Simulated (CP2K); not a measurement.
MgRh

```
Rh Mg
1.0
     3.09920    0.00000    0.00000
     0.00000    3.09920    0.00000
     0.00000    0.00000    3.09920
Rh Mg
1 1
Cartesian
  1.5496 1.5496 1.5496
  0.0000 0.0000 0.0000
```

Space group Pm-3m; computed pressure about 5 GPa in this cell.

These are results of Kohn-Sham DFT of a periodic cell, PBE, GTH-PBE with UZH-TZVP basis in CP2K, not measurements.

What can the converged electron localisation function tell about the bonding?

Mg–Rh (2.68 Å): the ELF is about 0.30 at the midpoint; no shared electron pair shows on this line.

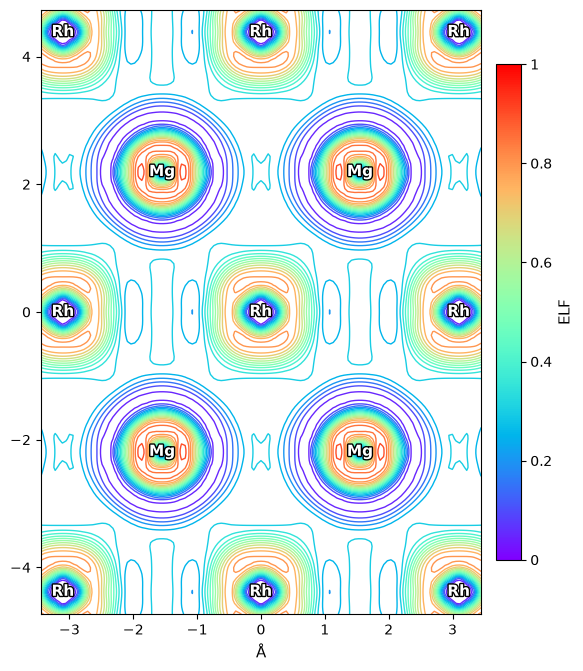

Computed electron localisation function on the (101) plane of the conventional cell. 

In a pseudopotential calculation such maps are meaningful between the atoms, not at the nuclei.

Cost: the PBE single point behind this (2 atoms in its input) took 87 s of wall time on one thread of Arm Neoverse V1. The command was `OMP_NUM_THREADS=1 cp2k.psmp -i mgrh_scf.inp -o mgrh_scf.out`. The host was shared with other jobs.
